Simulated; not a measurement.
**Run report: AlGaAs$_{2}$, single-point calculation**

The run: single-point calculation of AlGaAs$_{2}$ (P-4m2, 4 atoms in the cell). Method and program: DFT PBE, scalar-relativistic, plane waves, PAW, no spin polarisation.

The structure was made by swapping elements on the sites of another compound; it need not be a known phase. It belongs to a series of runs on one base structure; here: In replaced by Al, lengths x 0.975, a random strain and shift of atoms within the space group. Figures and captions count atoms from 1; the log counts them from 0 in places.

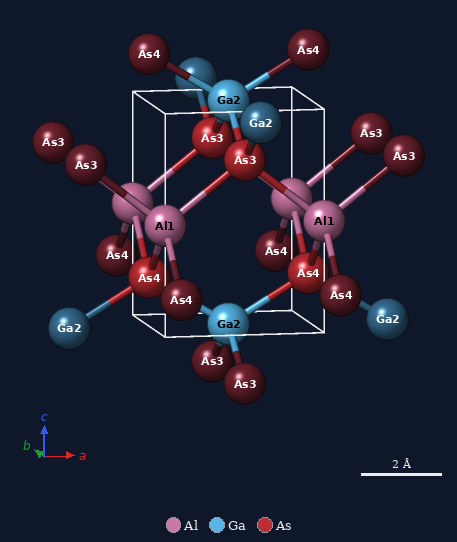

Fig. 1: The structure as given in the input (ball-and-stick view of the cell of the calculation, seen slightly off an axis; neighbours outside the cell are drawn fainter; atoms are numbered from 1 in the order of the input). Near neighbours in the crystal (not all of them lie inside the picture): Al has 4 As at 2.58 Å; Ga has 4 As at 2.37 Å; As has 2 Al at 2.58 Å and 2 Ga at 2.37 Å.

Summary:

| quantity | value |
| --- | --- |
| outcome | converged |
| space group (tolerance 0.01 Å) | P-4m2 (115) |
| electrons treated | 46 |
| free energy | −14033.9057 eV |
| Fermi energy | 7.455 eV |
| gap on the k-point mesh | 0.77 eV |
| pressure | 2.11 GPa |
| largest force (length of the vector) | 2.327 eV/Å |
| hardware | 1 thread of an x86-64 CPU, shared host |
| wall time | 7.1 s |
| peak memory | 0.36 GiB |

Input:
```yaml
crystal:
  lattice:
    - [4.0609604631, 0.0, 0.0]
    - [0.0, 4.0609604631, 0.0]
    - [0.0, 0.0, 5.6434729472]
  atoms:
    - { symbol: Al, position: [0.0, 0.0, 0.5] }
    - { symbol: Ga, position: [0.5, 0.5, 0.0] }
    - { symbol: As, position: [0.5, 0.0, 0.7827069201] }
    - { symbol: As, position: [0.0, 0.5, 0.2172930799] }
basis:
  ecutwfc: 420
kpoints:
  mp_grid: { grid: [4, 4, 4] }
hamiltonian:
  xc: pbe
scf:
  occupations: { method: gaussian, width: 0.1 }
output:
  forces: true
  stress: true
  eigenvalues: true
```

Command:
```bash
dft run input.yaml --threads 1 --pin off --max-ram 1331MiB --backend cpu --events-out ev --progress --plain --runs-dir out
```

The program's output:
```
Engine: dft, x86_64-unknown-linux-gnu
Pseudopotentials: kind: paw
Pseudopotential: Al, paw, valence charge 3, recommended cutoff 420 eV (normal), Al.paw
Pseudopotential: Ga, paw, valence charge 13, recommended cutoff 420 eV (normal), Ga.paw
Pseudopotential: As, paw, valence charge 15, recommended cutoff 420 eV (normal), As.paw
Functional definition: PBE
  parameter kappa = 0.804
  parameter beta = 0.06672455060314922
  exchange = pbe_x(kappa = kappa, mu = beta*pi^2/3)
  correlation = pbe_c(beta = beta)
Crystal: 4 atoms, lattice volume = 93.069 Å³
Basis set: ecut = 420 eV, 1843 PW (Γ), exchange–correlation on 60×60×80 points (8 copies of the dense FFT grid, shifted against one another)
Bands: 28, of which v1, the nominal top of the filled ones, is band 23 counted from 1 (22 counted from 0)
Symmetry: 8 space group operations
Space group: P-4m2 (ITA 115), of the structure as read, at distance tolerance 4.5e-5 Å
k-points: 18 of 64 (time reversal used)
Non-local potential: Al, projectors of the file, l = 0: 2, l = 1: 2, l = 2: 1
Non-local potential: Ga, projectors of the file, l = 0: 2, l = 1: 2, l = 2: 3, l = 3: 1
Non-local potential: As, projectors of the file, l = 0: 2, l = 1: 2, l = 2: 3, l = 3: 1
PAW form: soft (Blöchl's): semilocal exchange-correlation on the pseudo side does not see the compensation charge
PAW one-centre angular grid: Al, 110 points (default); XC on 64 Gauss nodes
PAW one-centre angular grid: Ga, 590 points (default); XC on 64 Gauss nodes
PAW one-centre angular grid: As, 590 points (default); XC on 64 Gauss nodes
Initial density: superposition of atomic densities (neutral atoms: chi_scale 0, normalization atom), corrected by the library's trained network
Initial wavefunctions: pseudopotential atomic-orbital guess
Functional: x = pbe(κ = 0.804, μ = 0.2195149727645171), c = pbe(β = 0.06672455060314922)
SCF iter   1: F=—  HF=-14033.907575 eV  |F-HF|=—  |Δ(HF+E_count)|=         —  Δρ=1.54e-3  dr2=3.52e-3  ethr=1.77e-3  ⟨swp⟩=6.2  Hψ=2145  notcnv=0
preconditioner: auto → Resta (q_TF=auto, 2.426 Å⁻¹)  ε∞=3.5  [insulator: Δε(μ)=0.768 eV  Ē_g=12.527 eV  σ=0.100 eV  W_gap=1.00  n_scr=20 (ndim 8)  ℏωp=19.6 eV  f_vac=0.043  D(μ)=0.00/eV (n_scr^D=0)  ε∞_Penn≈3.5]
SCF iter   2: F=—  HF=-14033.905657 eV  |F-HF|=—  |Δ(HF+E_count)|=   1.92e-3  Δρ=7.21e-4  dr2=7.52e-4  ethr=7.64e-6  ⟨swp⟩=2.0  Hψ=754  notcnv=0
SCF iter   3: F=—  HF=-14033.905627 eV  |F-HF|=—  |Δ(HF+E_count)|=   3.02e-5  Δρ=3.99e-4  dr2=1.30e-4  ethr=1.63e-6  ⟨swp⟩=2.0  Hψ=720  notcnv=0
SCF iter   4: F=—  HF=-14033.905623 eV  |F-HF|=—  |Δ(HF+E_count)|=   3.57e-6  Δρ=1.65e-4  dr2=3.15e-5  ethr=2.83e-7  ⟨swp⟩=2.1  Hψ=684  notcnv=0
SCF iter   5: F=—  HF=-14033.905648 eV  |F-HF|=—  |Δ(HF+E_count)|=   2.54e-5  Δρ=4.16e-5  dr2=1.77e-6  ethr=6.84e-8  ⟨swp⟩=2.0  Hψ=801  notcnv=0
SCF iter   6: F=—  HF=-14033.905650 eV  |F-HF|=—  |Δ(HF+E_count)|=   1.36e-6  Δρ=1.84e-5  dr2=3.91e-7  ethr=3.85e-9  ⟨swp⟩=2.0  Hψ=901  notcnv=0
SCF iter   7: F=-14033.905650 eV  HF=-14033.905650 eV  |F-HF|=7.28e-8  |Δ(HF+E_count)|=   1.05e-7  Δρ=6.14e-6  dr2=4.03e-8  ethr=2.17e-10  ⟨swp⟩=7.8  Hψ=2298  notcnv=0
SCF 1 converged in 7 iterations: F = -14033.905650 eV  dr2 = 4.03e-8
  greatest PAW one-centre occupation: 0.999 electrons in one spin orbital (limit 2), on the As atom at site 3 (counted from 0), in its partial waves of l = 2
SCF converged after 7 iterations
Free energy (F): -14033.905650 eV
Harris-Foulkes:  -14033.905650 eV  (|F-HF|=7.28e-8)
Internal energy: -14033.905650 eV  (E = F + TS)
E sigma→0 (E₀):  -14033.905650 eV
Fermi energy:    7.455444 eV
--- Per-component energies (eV) ---
  E_band       = -599.536956
  E_kinetic    = 345.267894
  E_local      = -6645.723273  (includes V_loc(G=0)·N_el)
  E_nonlocal   = -905.895327
  E_hartree    = 3401.913911
  E_xc         = -267.071016
  E_vxc        = -245.320748  (∫ρ·V_xc dr)
  E_paw        = -6127.106339  (= ΣΔE_a)
  E_vpaw       = 48.303824  (= ΣTr[D̂ρ^β])
  E_aug_tail   = -0.000108  (compensation charges beyond the density's cutoff)
  E_ewald      = -3835.291392
  E_smearing   = -0.000000  (= −TS)
  E_closure    = -0.000000  (closes the sum)
  Σ components = -14033.905650   (vs F -14033.905650, Δ=0.00e0)
--- Forces (eV/Å), atoms counted from 1 ---
  atom   1  Al     0.00000000    -0.00000000    -0.00000000
  atom   2  Ga     0.00000000    -0.00000000    -0.00000000
  atom   3  As     0.00000000     0.00000000    -2.32651524
  atom   4  As    -0.00000000     0.00000000     2.32651524
  max |Σ_I F_I| component: 4.44e-16 eV/Å
--- Stress (GPa, compression-positive) ---
        2.708459       0.000000       0.000000
        0.000000       2.708459      -0.000000
        0.000000      -0.000000       0.926259
  P = ⅓ Tr σ = 2.1144 GPa (21.144 kbar)
--- Band table (eV; the first three rows and the last of 18) ---
  k-point 0: bands = ["-27.7884", "-27.7884", "-27.7850", "-27.7848", "-27.7589", "-27.7575", "-27.7575", "-27.7574", "-27.7525", "-27.7524", "-7.8597", "-7.7599", "-7.7599", "-7.7253", "-7.6626", "-5.3342", "-2.8762", "1.1820", "4.3873", "4.3873", "6.9247", "7.0658", "7.0658", "7.8363", "8.5315", "8.9478", "10.9442", "10.9948"]
  k-point 1: bands = ["-27.7884", "-27.7884", "-27.7850", "-27.7848", "-27.7588", "-27.7575", "-27.7575", "-27.7574", "-27.7525", "-27.7524", "-7.8614", "-7.7601", "-7.7601", "-7.7251", "-7.6626", "-5.1743", "-3.2908", "1.9035", "4.5633", "4.5633", "5.3461", "6.5734", "6.5734", "8.5301", "8.9016", "10.1113", "10.3270", "11.8073"]
  k-point 2: bands = ["-27.7884", "-27.7884", "-27.7849", "-27.7848", "-27.7588", "-27.7575", "-27.7575", "-27.7575", "-27.7525", "-27.7524", "-7.8631", "-7.7602", "-7.7602", "-7.7250", "-7.6626", "-4.9448", "-3.7297", "3.3400", "3.6131", "4.8239", "4.8239", "6.0617", "6.0617", "8.9945", "9.1180", "10.1337", "10.9633", "13.1102"]
  k-point 17: bands = ["-27.7903", "-27.7878", "-27.7836", "-27.7836", "-27.7587", "-27.7586", "-27.7586", "-27.7570", "-27.7512", "-27.7512", "-7.8180", "-7.8180", "-7.7298", "-7.6984", "-7.6865", "-3.0226", "-3.0226", "0.0061", "2.2770", "3.6969", "3.8036", "4.0007", "4.0007", "11.4207", "11.4207", "11.6974", "12.6966", "12.7960"]
```

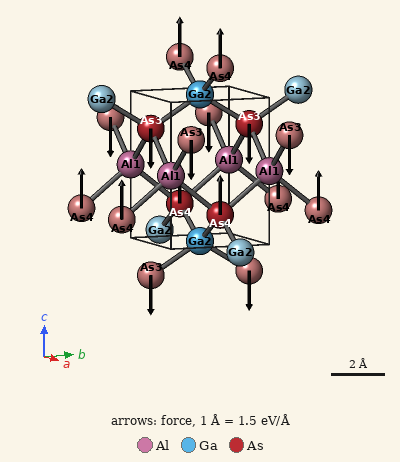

Fig. 2: Forces on the atoms as black arrows (ball-and-stick view of the cell of the calculation, seen slightly off an axis; neighbours outside the cell are drawn fainter; atoms are numbered from 1 in the order of the input). The largest act on As3, As4 (2.33 eV/Å). The geometry is not a stationary point of this energy.

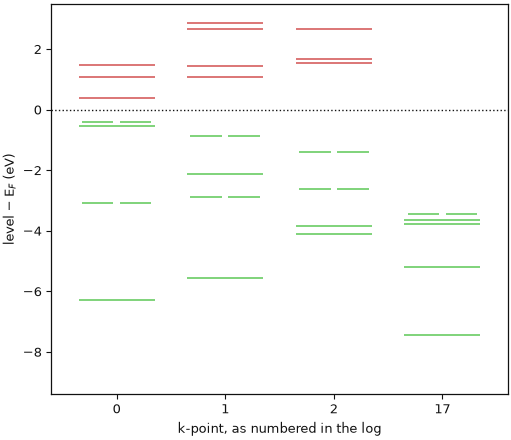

Fig. 3: Kohn–Sham levels near the Fermi level (dotted) at the few k-points that the log prints; levels within 0.02 eV of each other stand side by side. Among these points the highest filled and lowest empty levels are 0.77 eV apart, which is the gap on the mesh.
